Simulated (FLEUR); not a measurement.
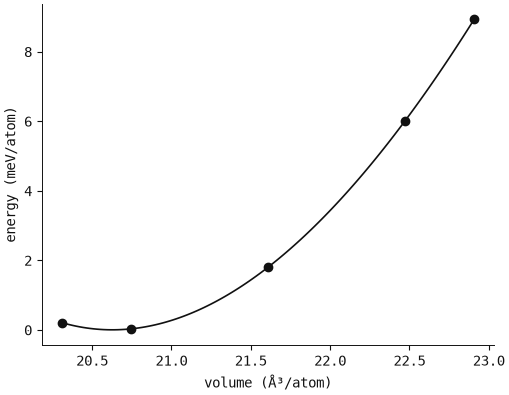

The figure shows the energy against volume for Li, space group Im-3m (No. 229).

Cell as given: a = 3.039 Å, b = 3.039 Å, c = 3.039 Å, α = 109.47°, β = 109.47°, γ = 109.47°; 1 atom.

Computed with FLEUR MaX-R8.1 (later development tree): all-electron LAPW DFT, no spin polarisation; energies at scaled volumes of the given cell, shape and fractions fixed, counted from the fit's minimum, third-order Birch-Murnaghan fit. Level: AM05.

| setting | value |
| --- | --- |
| k mesh | 11×11×11 |
| occupations | Fermi–Dirac |
| smearing width | 0.05 eV |
| potentials | all electron |
| program settings | basis FLAPW, kmax 4.1 1/bohr |

> What equilibrium volume and bulk modulus follow from the curve?

A third-order Birch–Murnaghan fit gives V0 = 20.63 Å³/atom, B0 = 13.2 GPa and B′ = 3.3.

The computed values:

```
volume (Å³/atom)  energy (meV/atom)
           20.31               0.20
           20.74               0.02
           21.61               1.81
           22.47               6.02
           22.91               8.93
```
